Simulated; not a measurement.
# TmH2W: one candidate of a structure search

Aim: relax a trial structure of TmH2W and see where it ends.

Computed with an electronic-structure code (DFT PBE, scalar-relativistic, plane waves, PAW; 4f electrons in the core of a trivalent norm-conserving potential, unless a step's input says otherwise).

### 1 The structure to begin with

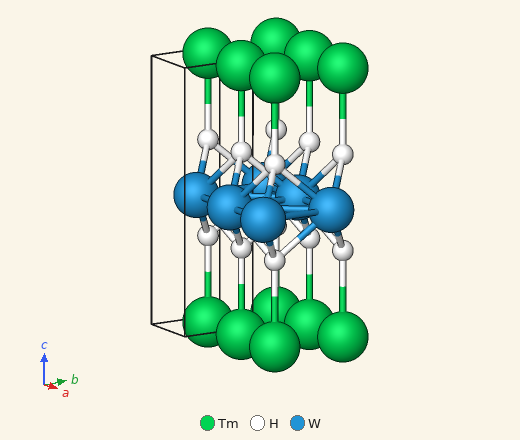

The starting structure, seen slightly off an axis (thulium green, hydrogen white, tungsten blue). 3×2×1 cells are drawn. Atoms on the faces are drawn again on the opposite ones.

As a file:

```cif
data_structure
_symmetry_space_group_name_H-M 'P 1'
_symmetry_Int_Tables_number 1
_cell_length_a 2.8744
_cell_length_b 2.8744
_cell_length_c 7.5290
_cell_angle_alpha 90.000
_cell_angle_beta 90.000
_cell_angle_gamma 120.000
_cell_volume 53.87
loop_
_atom_site_label
_atom_site_type_symbol
_atom_site_fract_x
_atom_site_fract_y
_atom_site_fract_z
_atom_site_occupancy
Tm1 Tm 0.33333 0.66667 0.00000 1
H1 H 0.33333 0.66667 0.67895 1
H2 H 0.33333 0.66667 0.32105 1
W1 W 0.66667 0.33333 0.50000 1
```

Recipe of the guess: species swapped into a database cell of NbInS2 (P-6m2, No. 187), with W on the Nb sites, Tm on the In sites and H on the S sites. The dimensions are guesses.

### 2 The guess as it stands, on a coarse mesh

input.yaml

```yaml
crystal:
  lattice:
    - [2.87438706, 0.0, 0.0]
    - [-1.43719353, 2.48929221, 0.0]
    - [0.0, 0.0, 7.52899384]
  atoms:
    - { symbol: Tm, position: [0.33333333, 0.66666667, 0.0] }
    - { symbol: H, position: [0.33333333, 0.66666667, 0.6789465] }
    - { symbol: H, position: [0.33333333, 0.66666667, 0.3210535] }
    - { symbol: W, position: [0.66666667, 0.33333333, 0.5] }
basis:
  ecutwfc: 690
kpoints:
  mp_grid: { grid: [6, 6, 2] }
hamiltonian:
  xc: pbe
  pseudopotentials:
    kind: paw
    paw: { Tm: "pseudopotentials/pbe/nc/lanthanide_3plus/Tm.nc.paw" }
scf:
  occupations: { method: gaussian, width: 0.1 }
  lower_state_search: "off"
output:
  forces: true
  stress: true
  eigenvalues: true
```

Command:

```bash
$ dft run input.yaml --threads 1 --pin off --max-ram 2560MiB --backend cpu --events-out ev --progress --plain --runs-dir out
```

Standard output, cut to the lines that bear on the results:

```text
[...]
SCF converged after 11 iterations
Free energy (F): -11661.793367 eV
[...]
E sigma→0 (E₀):  -11661.786249 eV
Entropy (-TS):   -0.014235 eV (-3.559 meV/atom)
Fermi energy:    12.387263 eV
[...]
--- Forces (eV/Å), atoms counted from 1 ---
  atom   1  Tm     0.00000000     0.00000000     0.00000000
  atom   2  H      0.00000000     0.00000000    -1.12332929
  atom   3  H      0.00000000     0.00000000     1.12332929
  atom   4  W     -0.00000000     0.00000000     0.00000000
[...]
--- Stress (GPa, compression-positive) ---
        7.916269      -0.000000       0.000000
        0.000000       7.916269       0.000000
        0.000000       0.000000     -24.243450
  P = ⅓ Tr σ = -2.8036 GPa (-28.036 kbar)
--- Band table (eV; the first three rows and the last of 14) ---
  k-point 0: bands = ["-62.0900", "-39.7640", "-26.3541", "-25.8575", "-25.8575", "-12.8515", "-11.4579", "-11.4579", "2.8614", "6.5693", "7.6378", "9.5241", "11.5819", "11.5819", "14.5142", "14.5142", "14.5922", "15.4937"]
[...]
```

It took 9.4 s on 1 thread of AMD EPYC (Zen 3), shared host; peak memory 0.32 GiB.

Read-out: pressure -2.8 GPa, largest force 1.12 eV/Å, gap on this mesh none (metal). A cheap, loose relaxation comes first.

### 3 Rough relaxation on the coarse mesh

Edit input.yaml of step 2 so:

```diff
@@ -26 +26,6 @@
   eigenvalues: true
+relax:
+  adjacent_minimum: "off"
+  f_tol: 0.04
+  max_steps: 70
+  cell: { stress_tol: 0.4 }
```

Command:

```bash
$ dft run input.yaml --threads 1 --pin off --max-ram 2560MiB --backend cpu --events-out ev --progress --plain --runs-dir out
```

Standard output:

```text
Warning: RAYON_NUM_THREADS=1 ignored (pool sized by the plan → 1); use --threads N
Tm: read from a norm-conserving record beside PAW files; such a site has no one-centre terms, and under a hybrid no exact exchange with its core (scaled_semilocal), whatever hamiltonian.pseudopotentials.frozen_core_exchange says
Engine: dft, x86_64-unknown-linux-gnu
Pseudopotentials: kind: paw
Pseudopotential: Tm, nc, valence charge 11, recommended cutoff 680.284656 eV (normal), <dir>
Pseudopotential: H, paw, valence charge 1, recommended cutoff 420 eV (normal), H.paw
Pseudopotential: W, paw, valence charge 14, recommended cutoff 420 eV (normal), W.paw
Functional definition: PBE
  parameter kappa = 0.804
  parameter beta = 0.06672455060314922
  exchange = pbe_x(kappa = kappa, mu = beta*pi^2/3)
  correlation = pbe_c(beta = beta)
Crystal: 4 atoms, lattice volume = 53.871 Å³
Basis set: ecut = 690 eV, 2217 PW (Γ), exchange–correlation on 50×50×144 points (8 copies of the dense FFT grid, shifted against one another)
Bands: 18, of which v1, the nominal top of the filled ones, is band 14 counted from 1 (13 counted from 0)
Symmetry: 12 space group operations
Space group: P-6m2 (ITA 187), of the structure as read, at distance tolerance 3.8e-5 Å
k-points: 14 of 72 (time reversal used)
Non-local potential: Tm, projectors of the file, l = 0: 2, l = 1: 2, l = 2: 2, l = 3: 1
Non-local potential: H, projectors of the file, l = 0: 2, l = 1: 1
Non-local potential: W, projectors of the file, l = 0: 3, l = 1: 2, l = 2: 2, l = 3: 1
PAW form: soft (Blöchl's): semilocal exchange-correlation on the pseudo side does not see the compensation charge
PAW one-centre angular grid: H, 110 points (default); XC on 64 Gauss nodes
PAW one-centre angular grid: W, 590 points (default); XC on 64 Gauss nodes
Initial density: superposition of atomic densities (chi_scale 0.1, normalization cell, long waves kept (reshape's long-wave potential 0.25 eV rms))
Initial wavefunctions: pseudopotential atomic-orbital guess
Functional: x = pbe(κ = 0.804, μ = 0.2195149727645171), c = pbe(β = 0.06672455060314922)
SCF iter   1: F=—  HF=-11688.546876 eV  |F-HF|=—  |Δ(HF+E_count)|=         —  Δρ=2.56e-1  dr2=3.54e2  ethr=3.10e-3  ⟨swp⟩=5.4  Hψ=1262  notcnv=0
preconditioner: auto → none  [metal: Δε(μ)=0.071 eV  Ē_g=6.203 eV  σ=0.100 eV  W_gap=0.35  n_scr=4 (ndim 8)  ℏωp=16.8 eV  f_vac=0.000  D(μ)=2.79/eV (n_scr^D=36)  sad-step TF]
SCF iter   2: F=—  HF=-11662.638700 eV  |F-HF|=—  |Δ(HF+E_count)|=    2.59e1  Δρ=5.96e-2  dr2=1.41e1  ethr=3.10e-3  ⟨swp⟩=4.6  Hψ=734  notcnv=0  defer=6
SCF iter   3: F=—  HF=-11662.029422 eV  |F-HF|=—  |Δ(HF+E_count)|=   6.09e-1  Δρ=4.13e-2  dr2=4.37e0  ethr=3.10e-3  ⟨swp⟩=4.2  Hψ=602  notcnv=0  defer=4
SCF iter   4: F=—  HF=-11661.841679 eV  |F-HF|=—  |Δ(HF+E_count)|=   1.88e-1  Δρ=1.45e-2  dr2=6.85e-1  ethr=3.10e-3  ⟨swp⟩=2.4  Hψ=464  notcnv=0  defer=2
SCF iter   5: F=—  HF=-11661.800744 eV  |F-HF|=—  |Δ(HF+E_count)|=   4.09e-2  Δρ=7.88e-3  dr2=8.47e-2  ethr=2.54e-3  ⟨swp⟩=2.2  Hψ=299  notcnv=0  defer=2
SCF iter   6: F=—  HF=-11661.795604 eV  |F-HF|=—  |Δ(HF+E_count)|=   5.14e-3  Δρ=2.57e-3  dr2=8.22e-3  ethr=3.14e-4  ⟨swp⟩=2.1  Hψ=420  notcnv=0  defer=4
SCF iter   7: F=—  HF=-11661.793834 eV  |F-HF|=—  |Δ(HF+E_count)|=   1.77e-3  Δρ=1.48e-3  dr2=1.46e-3  ethr=3.05e-5  ⟨swp⟩=1.7  Hψ=292  notcnv=0  defer=4
SCF iter   8: F=—  HF=-11661.793375 eV  |F-HF|=—  |Δ(HF+E_count)|=   4.59e-4  Δρ=1.94e-4  dr2=1.29e-4  ethr=5.41e-6  ⟨swp⟩=2.3  Hψ=354  notcnv=0  defer=4
SCF iter   9: F=—  HF=-11661.793366 eV  |F-HF|=—  |Δ(HF+E_count)|=   9.00e-6  Δρ=5.35e-5  dr2=3.19e-6  ethr=4.76e-7  ⟨swp⟩=1.1  Hψ=258  notcnv=0  defer=4
SCF iter  10: F=—  HF=-11661.793367 eV  |F-HF|=—  |Δ(HF+E_count)|=   5.44e-7  Δρ=9.06e-6  dr2=5.11e-8  ethr=3.70e-10  ⟨swp⟩=6.8  Hψ=1492  notcnv=0
SCF iter  11: F=-11661.793367 eV  HF=-11661.793367 eV  |F-HF|=2.48e-9  |Δ(HF+E_count)|=   6.27e-9  Δρ=1.23e-6  dr2=2.77e-9  ethr=1.89e-10  ⟨swp⟩=2.6  Hψ=814  notcnv=0
SCF 1 converged in 11 iterations: F = -11661.793367 eV  dr2 = 2.77e-9
relax step   1: F+E_penalty+E_count = -11661.79336665 eV  Δ(F+E_penalty+E_count) = +0.000e0 eV  max|allowed force component| = 1.123e0 eV/Å  Δτ_max = 0.0000 Å  P = -2.804 GPa  Ω = 53.871 Å³  (11 SCF iters, dr2 threshold 1.00e-7 eV, accepted)
Crystal: 4 atoms, lattice volume = 52.905 Å³
Basis set: ecut = 690 eV, 2215 PW (Γ), exchange–correlation on 50×50×144 points (8 copies of the dense FFT grid, shifted against one another)
Initial density: handed on by an earlier stage of this run
Initial wavefunctions: those handed on with the density
iter 1 solved again at ethr=7.18e-4 eV; its pass at ethr=3.10e-3 eV (dr2=1.94e-1 eV) is discarded
SCF iter   1: F=—  HF=-11662.419143 eV  |F-HF|=—  |Δ(HF+E_count)|=         —  Δρ=9.52e-3  dr2=1.96e-1  ethr=7.18e-4  ⟨swp⟩=1.0  Hψ=1630  notcnv=0
preconditioner: auto → none  [insulator: Δε(μ)=0.153 eV  Ē_g=5.370 eV  σ=0.100 eV  W_gap=0.62  n_scr=4 (ndim 8)  ℏωp=16.9 eV  f_vac=0.000  D(μ)=3.02/eV (n_scr^D=36)  ε∞_Penn≈10.9]
SCF iter   2: F=—  HF=-11662.443597 eV  |F-HF|=—  |Δ(HF+E_count)|=   2.45e-2  Δρ=1.01e-2  dr2=4.90e-1  ethr=7.18e-4  ⟨swp⟩=2.1  Hψ=341  notcnv=0  recentre
SCF iter   3: F=—  HF=-11662.407501 eV  |F-HF|=—  |Δ(HF+E_count)|=   3.61e-2  Δρ=3.73e-3  dr2=8.30e-3  ethr=7.18e-4  ⟨swp⟩=1.1  Hψ=357  notcnv=0
SCF iter   4: F=—  HF=-11662.407500 eV  |F-HF|=—  |Δ(HF+E_count)|=   7.68e-7  Δρ=9.79e-4  dr2=1.73e-3  ethr=3.07e-5  ⟨swp⟩=1.1  Hψ=257  notcnv=0
SCF iter   5: F=—  HF=-11662.407407 eV  |F-HF|=—  |Δ(HF+E_count)|=   9.26e-5  Δρ=2.78e-4  dr2=1.36e-4  ethr=6.40e-6  ⟨swp⟩=1.0  Hψ=248  notcnv=0
SCF iter   6: F=—  HF=-11662.407412 eV  |F-HF|=—  |Δ(HF+E_count)|=   5.32e-6  Δρ=8.18e-5  dr2=1.19e-5  ethr=5.04e-7  ⟨swp⟩=1.1  Hψ=249  notcnv=0
SCF iter   7: F=-11662.407411 eV  HF=-11662.407412 eV  |F-HF|=2.44e-7  |Δ(HF+E_count)|=   7.79e-7  Δρ=1.27e-5  dr2=2.74e-7  ethr=1.48e-9  ⟨swp⟩=4.8  Hψ=1021  notcnv=0
SCF 2 converged in 7 iterations: F = -11662.407411 eV  dr2 = 2.74e-7
relax step   2: F+E_penalty+E_count = -11662.40741148 eV  Δ(F+E_penalty+E_count) = -6.140e-1 eV  max|allowed force component| = 6.855e-1 eV/Å  Δτ_max = 0.0955 Å  P = -3.988 GPa  Ω = 52.905 Å³  energy of the carried Pulay correction = +1.147e-3 eV  (7 SCF iters, dr2 threshold 4.00e-7 eV, accepted)
Crystal: 4 atoms, lattice volume = 51.003 Å³
Basis set: ecut = 690 eV, 2069 PW (Γ), exchange–correlation on 50×50×144 points (8 copies of the dense FFT grid, shifted against one another)
iter 1 solved again at ethr=1.64e-4 eV; its pass at ethr=3.10e-3 eV (dr2=4.43e-2 eV) is discarded
SCF iter   1: F=—  HF=-11662.814642 eV  |F-HF|=—  |Δ(HF+E_count)|=         —  Δρ=7.37e-3  dr2=4.44e-2  ethr=1.64e-4  ⟨swp⟩=1.0  Hψ=1586  notcnv=0
preconditioner: auto → none  [insulator: Δε(μ)=0.209 eV  Ē_g=5.531 eV  σ=0.100 eV  W_gap=0.52  n_scr=4 (ndim 8)  ℏωp=17.2 eV  f_vac=0.000  D(μ)=4.31/eV (n_scr^D=50)  ε∞_Penn≈10.7]
SCF iter   2: F=—  HF=-11662.807441 eV  |F-HF|=—  |Δ(HF+E_count)|=   7.20e-3  Δρ=2.90e-3  dr2=4.74e-3  ethr=1.64e-4  ⟨swp⟩=1.3  Hψ=256  notcnv=0
SCF iter   3: F=—  HF=-11662.806906 eV  |F-HF|=—  |Δ(HF+E_count)|=   5.36e-4  Δρ=1.15e-3  dr2=3.37e-3  ethr=1.76e-5  ⟨swp⟩=2.2  Hψ=336  notcnv=0
SCF iter   4: F=—  HF=-11662.806747 eV  |F-HF|=—  |Δ(HF+E_count)|=   1.59e-4  Δρ=4.41e-4  dr2=9.99e-5  ethr=1.25e-5  ⟨swp⟩=1.0  Hψ=252  notcnv=0
SCF iter   5: F=—  HF=-11662.806756 eV  |F-HF|=—  |Δ(HF+E_count)|=   9.18e-6  Δρ=1.76e-4  dr2=4.77e-5  ethr=3.70e-7  ⟨swp⟩=2.4  Hψ=318  notcnv=0
SCF iter   6: F=—  HF=-11662.806755 eV  |F-HF|=—  |Δ(HF+E_count)|=   1.04e-6  Δρ=5.91e-5  dr2=4.73e-6  ethr=1.76e-7  ⟨swp⟩=1.0  Hψ=252  notcnv=0
SCF iter   7: F=-11662.806754 eV  HF=-11662.806755 eV  |F-HF|=2.79e-7  |Δ(HF+E_count)|=   4.42e-8  Δρ=1.25e-5  dr2=3.17e-7  ethr=1.48e-9  ⟨swp⟩=3.4  Hψ=901  notcnv=0
the search or the solves at the SCF's close seem to have found levels that the self-consistency loop had missed (the run counts 1). By its estimate they hold under 1e-12 electrons; where the run keeps them, the occupations were computed again with them
SCF 3 converged in 7 iterations: F = -11662.806754 eV  dr2 = 3.17e-7
relax step   3: F+E_penalty+E_count = -11662.80675441 eV  Δ(F+E_penalty+E_count) = -3.993e-1 eV  max|allowed force component| = 4.780e-1 eV/Å  Δτ_max = 0.0395 Å  P = -3.494 GPa  Ω = 51.003 Å³  energy of the carried Pulay correction = +3.464e-3 eV  (7 SCF iters, dr2 threshold 4.00e-7 eV, accepted)
[... 12 lines left out ...]
relax step   4: F+E_penalty+E_count = -11663.13810633 eV  Δ(F+E_penalty+E_count) = -3.314e-1 eV  max|allowed force component| = 3.645e-1 eV/Å  Δτ_max = 0.0303 Å  P = -2.042 GPa  Ω = 48.982 Å³  energy of the carried Pulay correction = +6.020e-3 eV  (7 SCF iters, dr2 threshold 4.00e-7 eV, accepted)
[... 12 lines left out ...]
relax step   5: F+E_penalty+E_count = -11663.35727109 eV  Δ(F+E_penalty+E_count) = -2.192e-1 eV  max|allowed force component| = 2.790e-1 eV/Å  Δτ_max = 0.0342 Å  P = +0.189 GPa  Ω = 47.258 Å³  energy of the carried Pulay correction = +8.282e-3 eV  (6 SCF iters, dr2 threshold 4.00e-7 eV, accepted)
[... 11 lines left out ...]
relax step   6: F+E_penalty+E_count = -11663.38444453 eV  Δ(F+E_penalty+E_count) = -2.717e-2 eV  max|allowed force component| = 5.998e-2 eV/Å  Δτ_max = 0.0635 Å  P = +0.639 GPa  Ω = 47.001 Å³  energy of the carried Pulay correction = +8.626e-3 eV  (6 SCF iters, dr2 threshold 4.00e-7 eV, accepted)
[... 12 lines left out ...]
relax step   7: F+E_penalty+E_count = -11663.38837532 eV  Δ(F+E_penalty+E_count) = -3.931e-3 eV  max|allowed force component| = 2.600e-3 eV/Å  Δτ_max = 0.0115 Å  P = -0.528 GPa  Ω = 47.454 Å³  energy of the carried Pulay correction = +8.021e-3 eV  (6 SCF iters, dr2 threshold 4.00e-7 eV, accepted)
[... 12 lines left out ...]
relax step   8: F+E_penalty+E_count = -11663.38892846 eV  Δ(F+E_penalty+E_count) = -5.531e-4 eV  max|allowed force component| = 6.669e-3 eV/Å  Δτ_max = 0.0018 Å  P = -0.062 GPa  Ω = 47.284 Å³  energy of the carried Pulay correction = +8.247e-3 eV  (6 SCF iters, dr2 threshold 4.00e-7 eV, accepted)
Basis set: ecut = 690 eV, 1969 PW (Γ), exchange–correlation on 54×54×108 points (8 copies of the dense FFT grid, shifted against one another)
Initial wavefunctions: pseudopotential atomic-orbital guess (no wavefunctions were taken with the density)
iter 1 solved again at ethr=6.39e-8 eV; its pass at ethr=3.10e-3 eV (dr2=1.73e-5 eV) is discarded
SCF iter   1: F=—  HF=-11663.392993 eV  |F-HF|=—  |Δ(HF+E_count)|=         —  Δρ=4.97e-4  dr2=7.09e-6  ethr=6.39e-8  ⟨swp⟩=3.3  Hψ=1850  notcnv=0
preconditioner: auto → none  [insulator: Δε(μ)=0.221 eV  Ē_g=5.972 eV  σ=0.100 eV  W_gap=0.81  n_scr=10 (ndim 8)  ℏωp=17.9 eV  f_vac=0.000  D(μ)=0.70/eV (n_scr^D=2)  ε∞_Penn≈10.0]
SCF iter   2: F=—  HF=-11663.393022 eV  |F-HF|=—  |Δ(HF+E_count)|=   2.98e-5  Δρ=2.50e-4  dr2=1.78e-6  ethr=2.63e-8  ⟨swp⟩=1.7  Hψ=341  notcnv=0
SCF iter   3: F=—  HF=-11663.393033 eV  |F-HF|=—  |Δ(HF+E_count)|=   1.02e-5  Δρ=6.41e-6  dr2=7.13e-8  ethr=6.58e-9  ⟨swp⟩=2.0  Hψ=408  notcnv=0
SCF iter   4: F=—  HF=-11663.393033 eV  |F-HF|=—  |Δ(HF+E_count)|=   9.32e-9  Δρ=3.55e-6  dr2=2.69e-9  ethr=2.64e-10  ⟨swp⟩=1.9  Hψ=283  notcnv=0
iter 5 did not close the SCF: its close was put off for the readings that it lacked (scf_convergence_deferred on its scf_iter line)
SCF iter   5: F=-11663.393033 eV  HF=-11663.393033 eV  |F-HF|=1.00e-10  |Δ(HF+E_count)|=   1.54e-9  Δρ=7.54e-7  dr2=4.66e-11  ethr=9.97e-12  ⟨swp⟩=2.6  Hψ=407  notcnv=0
SCF iter   6: F=-11663.393033 eV  HF=-11663.393033 eV  |F-HF|=3.64e-12  |Δ(HF+E_count)|=  1.15e-10  Δρ=7.52e-8  dr2=1.33e-12  ethr=1.00e-12  ⟨swp⟩=2.1  Hψ=730  notcnv=0
SCF 9 converged in 6 iterations: F = -11663.393033 eV  dr2 = 1.33e-12
relax step   9: F+E_penalty+E_count = -11663.39303261 eV  Δ(F+E_penalty+E_count) = -4.104e-3 eV  max|allowed force component| = 7.025e-3 eV/Å  Δτ_max = 0.0000 Å  P = +0.035 GPa  Ω = 47.284 Å³  stress off target by 1.64e-1 GPa  SCF on the basis re-selected at this cell (its energy is not comparable with the rows above)  (6 SCF iters)
basis re-selected at this cell: Δ(F+E_penalty+E_count) = -4.104e-3 eV, ΔP = +0.097 GPa vs the last step (what re-selecting the basis moved, of the pressure what is left beyond the Pulay correction that the steps carried, after the strain that the cell walked since its last selection, with what the two solves' SCF thresholds leave and, on support functions, any second-order correction that the steps lacked; it is no measure of the basis error at this ecutwfc). The dense FFT grid was sized anew with the basis: this SCF ran on 27×27×54 points, the steps before it on 25×25×72, so part of this shift can come from that change (see relax.cell in the input reference). This SCF's stress stands 1.64e-1 GPa from its target on what of the cell is left free (relax.cell.stress_tol is 4.00e-1 GPa) and its largest allowed force component is 7.03e-3 eV/Å (relax.f_tol is 4.00e-2 eV/Å): within both
SCF converged after 6 iterations
Free energy (F): -11663.393033 eV
Harris-Foulkes:  -11663.393033 eV  (|F-HF|=3.64e-12)
Internal energy: -11663.389533 eV  (E = F + TS)
E sigma→0 (E₀):  -11663.391283 eV
Entropy (-TS):   -0.003500 eV (-0.875 meV/atom)
Fermi energy:    14.500011 eV
--- Per-component energies (eV) ---
  E_band       = -280.577388
  E_kinetic    = 794.008287
  E_local      = -1455.596672  (includes V_loc(G=0)·N_el)
  E_nonlocal   = -14.093104
  E_hartree    = 498.165817
  E_xc         = -603.368560
  E_vxc        = -474.840102  (∫ρ·V_xc dr)
  E_paw        = -8563.494340  (= ΣΔE_a)
  E_vpaw       = -126.387425  (= ΣTr[D̂ρ^β])
  E_aug_tail   = 0.000007  (compensation charges beyond the density's cutoff)
  E_ewald      = -2319.010967
  E_smearing   = -0.003500  (= −TS)
  E_closure    = 0.000000  (closes the sum)
  Σ components = -11663.393033   (vs F -11663.393033, Δ=0.00e0)
--- Forces (eV/Å), atoms counted from 1 ---
  atom   1  Tm    -0.00000000     0.00000000     0.00000000
  atom   2  H      0.00000000     0.00000000    -0.00702512
  atom   3  H      0.00000000     0.00000000     0.00702512
  atom   4  W      0.00000000     0.00000000     0.00000000
  max |Σ_I F_I| component: 7.81e-17 eV/Å
--- Stress (GPa, compression-positive) ---
        0.134056      -0.000000       0.000000
       -0.000000       0.134056       0.000000
        0.000000       0.000000      -0.164496
  P = ⅓ Tr σ = 0.0345 GPa (0.345 kbar)
--- Band table (eV; the first three rows and the last of 14) ---
  k-point 0: bands = ["-59.7930", "-37.3690", "-24.0410", "-23.7751", "-23.7751", "-10.4039", "-9.5265", "-9.5265", "3.6349", "9.9744", "9.9981", "13.2785", "13.3823", "13.3823", "15.9199", "15.9199", "17.5812", "17.5812"]
  k-point 1: bands = ["-59.7930", "-37.3691", "-24.0397", "-23.7751", "-23.7751", "-10.4211", "-9.5266", "-9.5266", "4.1212", "8.0659", "11.7895", "12.3278", "13.3607", "13.3607", "15.8488", "15.8488", "17.7798", "17.7798"]
  k-point 2: bands = ["-59.7848", "-37.3311", "-24.0208", "-23.9098", "-23.8056", "-10.3404", "-9.9443", "-9.6172", "4.3220", "9.6164", "10.7964", "12.4532", "14.0754", "14.1606", "15.5843", "15.5906", "16.5586", "18.6260"]
  k-point 13: bands = ["-59.7561", "-37.1960", "-24.1648", "-24.1149", "-23.9495", "-10.6144", "-10.6105", "-10.1081", "7.2166", "8.3649", "12.4490", "12.4590", "12.7043", "15.6044", "16.0249", "16.5598", "17.5369", "19.0268"]
--- Relaxed structure (8 steps of the walk, 8 accepted, 1 SCFs on fresh bases) ---
  F+E_penalty+E_count = -11663.39303261 eV   max|allowed force component| = 7.025e-3 eV/Å   (the final SCF, on the basis selected at the relaxed cell)
  cell:  # Å, volume = 47.2844 Å³
    - [3.0315019097402915, 3.126979950349933e-33, 0.0]
    - [-1.5157509548701458, 2.625357665456132, 0.0]
    - [0.0, 0.0, 5.941163754077915]
  atoms:
    - { symbol: Tm, position: [0.3333333333333333, 0.6666666666666666, 0.0] }
    - { symbol: H, position: [0.3333333333333333, 0.6666666666666666, 0.6457742050910784] }
    - { symbol: H, position: [0.3333333333333333, 0.6666666666666666, 0.3542257949089216] }
    - { symbol: W, position: [0.6666666666666665, 0.33333333333333337, 0.49999999999999994] }
```

Run time: 68 s. Hardware: 1 thread of AMD EPYC (Zen 3), shared host; peak memory 0.37 GiB.

The steps of the relaxation:

```csv
step,E - E(step 1) (eV/cell),largest force component (eV/Å),pressure (GPa),volume (Å³)
1,0.0000,1.1233,-2.80,53.87
2,-0.6140,0.6855,-3.99,52.90
3,-1.0134,0.4780,-3.49,51.00
4,-1.3447,0.3645,-2.04,48.98
5,-1.5639,0.2790,0.19,47.26
6,-1.5911,0.0600,0.64,47.00
7,-1.5950,0.0026,-0.53,47.45
8,-1.5956,0.0067,-0.06,47.28
9,-1.5997,0.0070,0.03,47.28
```

Step 1 is the start. Step 9 repeats the geometry before it on a plane-wave basis chosen anew for that cell, so its energy need not be comparable with the rows above.

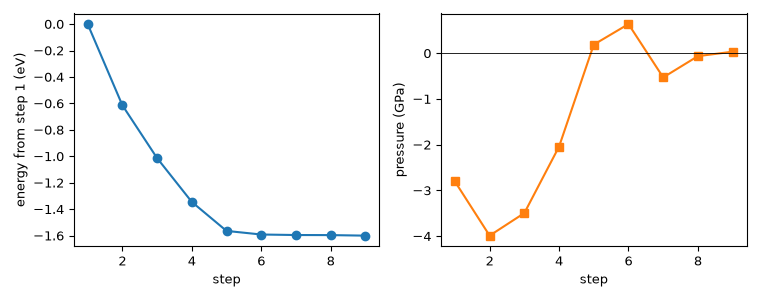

Energy and pressure along the relaxation.

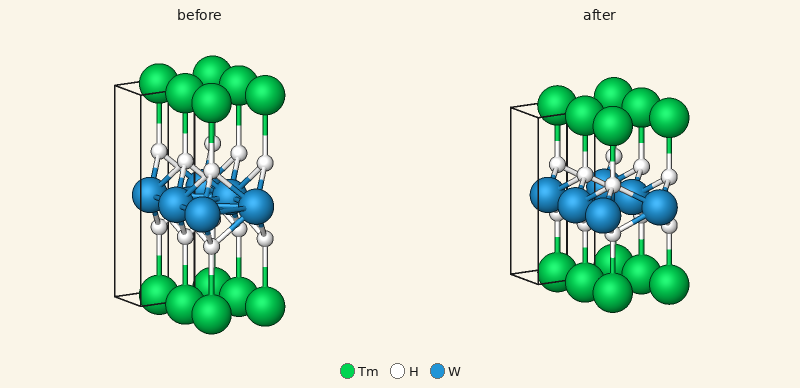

The structure before (left) and after (right) the relaxation, drawn at the same scale.

|  | before | after | change |
| --- | --- | --- | --- |
| a (Å) | 2.874 | 3.032 | +5.5 % |
| b (Å) | 2.874 | 3.032 | +5.5 % |
| c (Å) | 7.529 | 5.941 | -21.1 % |
| volume (Å³/atom) | 13.47 | 11.82 | -12.2 % |
| shortest distance (Å) | 2.138 | 1.732 | -19.0 % |
| space group (0.01 Å) | P-6m2 | P-6m2 | same |

The run keeps the 12 symmetry operations of the start, so it could not have lowered the symmetry.

(Continued in part 2 of 2.)
